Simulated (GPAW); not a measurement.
# Near-edge structure at the F K edge of KF (Carobbiite, Fm-3m)

How does the F K edge of KF (Carobbiite, Fm-3m) move when the bonds are compressed or stretched?

Program: GPAW 26.7.0. Level of theory: X-ray absorption from dipole matrix elements to empty bands, plane-wave PAW PBE. Results are calculated unless marked as measured.

## 1. The starting structure

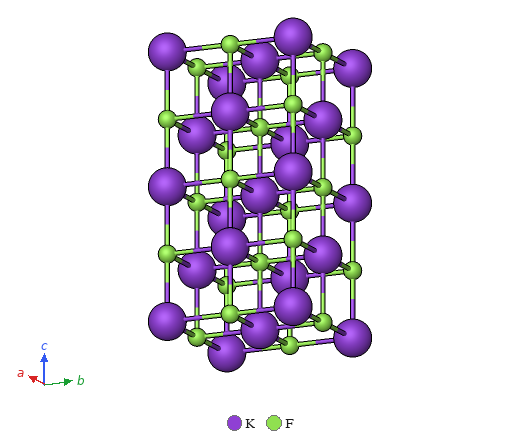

The cell as given, from a free direction (potassium purple, fluorine green). 1×1×2 cells are drawn. This picture shows the conventional cell, with its axes. Some periodic images of atoms are drawn too.

## 2. Ground state of the crystal

A plain self-consistent run shows whether there is a gap, which decides the set-up of the core-hole run.

scf.py reads:

```python
import numpy as np
from ase import Atoms
from ase.parallel import parprint, paropen
from gpaw import GPAW, PW, FermiDirac, Mixer, MixerDif, setup_paths
from gpaw.test import gen
setup_paths.insert(0, '.')
gen('F', name='nch1s', xcname='PBE', corehole=(1, 0, 0), write_xml=True)
from gpaw.mpi import world
world.barrier()

atoms = Atoms('KF',
    cell=[[0, 2.67185, 2.67185],
     [2.67185, 0, 2.67185],
     [2.67185, 2.67185, 0]],
    scaled_positions=[[0, 0, 0],
     [0.5, 0.5, 0.5]],
    pbc=True)
atoms.calc = calc = GPAW(legacy_gpaw=True, mode=PW(500), xc='PBE', setups={1: 'nch1s'},
    kpts={'size': (8, 8, 8), 'gamma': True}, occupations=FermiDirac(0.05),
    charge=0, mixer=Mixer(0.1, 5, 50), maxiter=150,
    convergence={'density': 0.0001}, txt='scf.txt')
energy = atoms.get_potential_energy() + calc.get_reference_energy()
ef = calc.get_fermi_level()
out = dict(energy=energy, fermi=ef, forces=atoms.get_forces().tolist())
parprint(f'all-electron energy {energy:.4f} eV, Fermi level {ef:.4f} eV')
ev = np.array([[calc.get_eigenvalues(k, s) for k in range(len(calc.get_ibz_k_points()))] for s in range(calc.get_number_of_spins())])
out['homo'], out['lumo'], out['counts'] = ev[ev < ef].max(), ev[ev > ef].min(), sorted(set((ev < ef).sum((0, 2)).tolist()))
out['filled'] = (ev[:, 0] < ef).sum(1).tolist()
import json
with paropen('out.json', 'w') as f:
    json.dump(out, f)
```

The run is started by

```
$ OMP_NUM_THREADS=1 mpirun -n 2 gpaw python scf.py
```

Numbers of over 12 decimals in the logs are rounded to 6 here.

Output:

```text
Input parameters:
  convergence: {density: 0.0001}
  kpts: {gamma: True,
         size: (8, 8, 8)}
  maxiter: 150
  mixer: {backend: pulay,
          beta: 0.1,
          method: separate,
          nmaxold: 5,
          weight: 50}
  mode: {ecut: 500.0,
         name: pw}
  occupations: {fixmagmom: False,
                name: fermi-dirac,
                width: 0.05}
  setups: {1: nch1s}
  xc: PBE

Initialize ...

[... PAW data sets ...]

Reference energy: -19096.334145  # eV

Spin-paired calculation

[... convergence settings ...]
Symmetries present (total): 48
  [... symmetry matrices ...]

512 k-points: 8 x 8 x 8 Monkhorst-Pack grid + [1/16,1/16,1/16]
29 k-points in the irreducible part of the Brillouin zone
       k-points in crystal coordinates                weights
   0:     0.00000000    0.00000000    0.00000000          1/512
   1:     0.12500000    0.12500000    0.00000000          6/512
   2:     0.12500000    0.12500000    0.12500000          8/512
   3:     0.25000000    0.12500000    0.12500000         12/512
   4:     0.25000000    0.25000000    0.00000000          6/512
   5:     0.25000000    0.25000000    0.12500000         24/512
   6:     0.25000000    0.25000000    0.25000000          8/512
   7:     0.37500000    0.25000000   -0.37500000         24/512
   8:     0.37500000    0.25000000    0.12500000         24/512
   9:     0.37500000    0.25000000    0.25000000         24/512
          ...
  28:     0.50000000    0.50000000    0.50000000          4/512

Wave functions: Plane wave expansion
  Cutoff energy: 500.000 eV
  Number of coefficients (min, max): 941, 982
  Pulay-stress correction: 0.000000 eV/Ang^3 (de/decut=0.000000)
  Using FFTW library
  Wavefunction extrapolation:
    Improved wavefunction reuse through dual PAW basis

Occupation numbers: Fermi-Dirac:
  width: 0.0500  # eV

Eigensolver
   Davidson(niter=2)

Densities:
  Coarse grid: 20*20*20 grid
  Fine grid: 40*40*40 grid
  Total Charge: 0.000000

Density mixing:
  Method: separate
  Backend: pulay
  Linear mixing parameter: 0.1
  old densities: 5
  Width of damping distribution: 1.1
  Damping of long wavelength oscillations: 50

[... Hamiltonian set-up ...]
Number of atoms: 2
Number of atomic orbitals: 9
Number of bands in calculation: 9
Number of valence electrons: 16
Bands to converge: occupied

... initialized

Initializing position-dependent things.

Density initialized from atomic densities
Creating initial wave functions:
  9 bands from LCAO basis set

               F

       K

Atomic positions and initial magnetic moments

Positions:
   0 K      0.000000    0.000000    0.000000    ( 0.0000,  0.0000,  0.0000)
   1 F      2.671850    2.671850    2.671850    ( 0.0000,  0.0000,  0.0000)

Unit cell:
           periodic     x           y           z      points  spacing
  1. axis:    yes    0.000000    2.671850    2.671850    20     0.1543
  2. axis:    yes    2.671850    0.000000    2.671850    20     0.1543
  3. axis:    yes    2.671850    2.671850    0.000000    20     0.1543

  Lengths:   3.778567   3.778567   3.778567
  Angles:   60.000000  60.000000  60.000000

Effective grid spacing dv^(1/3) = 0.1683

iter:   1    -8.996900
iter:   2    -8.659822   -1.04  -1.24
iter:   3    -8.314918   -0.60  -1.32
iter:   4    -8.304648   -1.38  -1.46
iter:   5    -8.316002   -2.20  -1.67
iter:   6    -8.367791   -1.19  -2.35
iter:   7    -8.322382   -2.45  -1.94
iter:   8    -8.316091   -2.66  -2.23
iter:   9    -8.312720   -2.37  -2.42
iter:  10    -8.312952c  -3.96  -2.96
iter:  11    -8.314605c  -3.14  -2.96
iter:  12    -8.313014c  -3.30  -2.69
iter:  13    -8.312983c  -4.02  -3.36
iter:  14    -8.312981c  -4.77  -3.71
iter:  15    -8.313018c  -5.08  -3.88
iter:  16    -8.313052c  -5.08  -3.54
iter:  17    -8.312982c  -4.62  -3.38
iter:  18    -8.313008c  -5.58  -3.92
iter:  19    -8.312982c  -4.60  -3.58
iter:  20    -8.312986c  -5.98  -3.96
iter:  21    -8.312983c  -6.13  -4.19c
iter:  22    -8.312983c  -6.48  -4.35c
iter:  23    -8.312983c  -6.75  -4.54c
iter:  24    -8.312982c  -8.01c -4.51c

Converged after 24 iterations.

Dipole moment: (0.000000, 0.000000, 0.000000) |e|*Ang

Energy contributions relative to reference atoms: (reference = -19096.334145)

Kinetic:         +6.110030
Potential:       -4.642498
External:        +0.000000
XC:              -9.352348
Entropy (-ST):   -0.000000
Local:           -0.428166
SIC:             +0.000000
--------------------------
Free energy:     -8.312982
Extrapolated:    -8.312982

Showing only first 2 kpts
 Kpt  Band  Eigenvalues  Occupancy
  0     6     -0.34820    2.00000
  0     7     -0.34820    2.00000
  0     8      5.82731    0.00000

  1     6     -0.36863    2.00000
  1     7     -0.36792    2.00000
  1     8      6.37578    0.00000

Fermi level: 1.31907

Gap: 6.176 eV
Transition (v -> c):
  (s=0, k=0, n=7, [0.00, 0.00, 0.00]) -> (s=0, k=0, n=8, [0.00, 0.00, 0.00])
No difference between direct/indirect transitions

Forces in eV/Ang:
  0 K     0.00000    0.00000    0.00000
  1 F     0.00000   -0.00000    0.00000
Scalar-relativistic atomic PBE calculation for F (Fluorine, Z=9)
Core hole in 1s state (1s occupation: 2.0)
300 radial gridpoints.
|------------------------------------------------|
|------------------------------------------------|
[... the atom generator's iteration count ...]

Energy contributions:
-------------------------
Kinetic:      +99.650231
XC:           -10.213739
Potential:   -189.177126
-------------------------
Total:        -99.740635

state      eigenvalue         ekin         rmax
-----------------------------------------------
1s^2.0 :   -24.376589    37.227293        0.114
2s^2.0 :    -1.098729     4.184364        0.764
2p^5.0 :    -0.408283     3.365383        0.707
-----------------------------------------------
(units: Bohr and Hartree)

Generating PAW setup
Kinetic energy of the core from tauc = 74.529793
Cutoffs:
rc(s)=1.200
rc(p)=1.200
rc(d)=1.200
rc(vbar)=1.080
rc(comp)=1.200
rc(nct)=1.200

Kinetic energy of the core states: 74.454586
Charge: 0.0
Core electrons: 2.0
Valence electrons: 7.0
Pseudo-core charge: 0.000368
Shape function alpha=6.944
Pseudo-electron charge 6.025586
state    eigenvalue         norm
--------------------------------
2s(2) :    -1.098729     1.064204
*s    :    -0.098729
2p(5) :    -0.408283     0.779362
*p    :     0.591717
*d    :     0.000000
--------------------------------

Diagonalizing with gridspacing h=0.050

state   all-electron     PAW
-------------------------------
2s:      -1.098729    -1.100423
2p:      -0.408283    -0.410405
*d:                    0.052031
*f:                    0.079032
-------------------------------
all-electron energy -19104.6471 eV, Fermi level 1.3191 eV
```

The job ended after 6.8 s (2 MPI ranks of Arm Neoverse V1, shared host; peak memory 0.16 GiB).

The mesh shows a gap of 6.18 eV, so the hole is first treated in a charged cell, without the excited electron.

## 3. Reference energy of the supercell

The photon energy needs a difference of total energies, so the cell and mesh of the coming hole run are first run without a hole.

Changes to scf.py since step 2:

```diff
@@ -10,11 +10,21 @@
 
-atoms = Atoms('KF',
-    cell=[[0, 2.67185, 2.67185],
-     [2.67185, 0, 2.67185],
-     [2.67185, 2.67185, 0]],
+atoms = Atoms('K6F6',
+    cell=[[2.67185, 5.3437, 2.67185],
+     [2.67185, -5.3437, 2.67185],
+     [2.67185, -2.67185, -5.3437]],
     scaled_positions=[[0, 0, 0],
-     [0.5, 0.5, 0.5]],
+     [0.66666667, 0, 0.33333333],
+     [0.5, 0.5, 0],
+     [0.33333333, 0, 0.66666667],
+     [0.16666667, 0.5, 0.33333333],
+     [0.83333333, 0.5, 0.66666667],
+     [0.75, 0.25, 0],
+     [0.41666667, 0.25, 0.33333333],
+     [0.25, 0.75, 0],
+     [0.08333333, 0.25, 0.66666667],
+     [0.91666667, 0.75, 0.33333333],
+     [0.58333333, 0.75, 0.66666667]],
     pbc=True)
-atoms.calc = calc = GPAW(legacy_gpaw=True, mode=PW(500), xc='PBE', setups={1: 'nch1s'},
-    kpts={'size': (8, 8, 8), 'gamma': True}, occupations=FermiDirac(0.05),
+atoms.calc = calc = GPAW(legacy_gpaw=True, mode=PW(500), xc='PBE', setups={6: 'nch1s'},
+    kpts={'size': (3, 2, 3), 'gamma': True}, occupations=FermiDirac(0.02),
     charge=0, mixer=Mixer(0.1, 5, 50), maxiter=150,
```

Output:

```text
Input parameters:
  convergence: {density: 0.0001}
  kpts: {gamma: True,
         size: (3, 2, 3)}
  maxiter: 150
  mixer: {backend: pulay,
          beta: 0.1,
          method: separate,
          nmaxold: 5,
          weight: 50}
  mode: {ecut: 500.0,
         name: pw}
  occupations: {fixmagmom: False,
                name: fermi-dirac,
                width: 0.02}
  setups: {6: nch1s}
  xc: PBE

Initialize ...

[...]
2s(2) :    -1.098729     1.064204
*s    :    -0.098729
2p(5) :    -0.408283     0.779362
*p    :     0.591717
*d    :     0.000000
--------------------------------

Diagonalizing with gridspacing h=0.050

state   all-electron     PAW
-------------------------------
2s:      -1.098729    -1.100423
2p:      -0.408283    -0.410405
*d:                    0.052031
*f:                    0.079032
-------------------------------
all-electron energy -114627.9051 eV, Fermi level 1.2645 eV
[key lines of the parts left out:]
Converged after 20 iterations.
Dipole moment: (-0.000000, 0.000000, -0.000000) |e|*Ang
Free energy:    -49.900979
Fermi level: 1.26453
```

It took 53 s on 2 MPI ranks; peak memory 0.29 GiB.

Reference energy: -114627.905 eV with the cores included.

(Continued in part 2 of 3.)

[Banner, clock and machine lines of the logs are left out without a mark of their own.]

[Logs are printed without paths, hosts, clocks, repeated set-up lines and the standing remarks that a program may print on its own settings, such as how far it seeks lower states.]

[Hosts, paths, dates, database ids (printed as entryN), source tags and the programs' standing remarks are cut or masked in the printed files.]

[Lists of maxima count a maximum above −3 eV only where it reaches 4 % of the highest in the window and stands out from its surroundings by 2 % of it (1.5 % where it reaches 55 %); shoulders and weaker maxima are passed over, and of the rest the first, up to two pre-edge ones and the few strongest are named.]
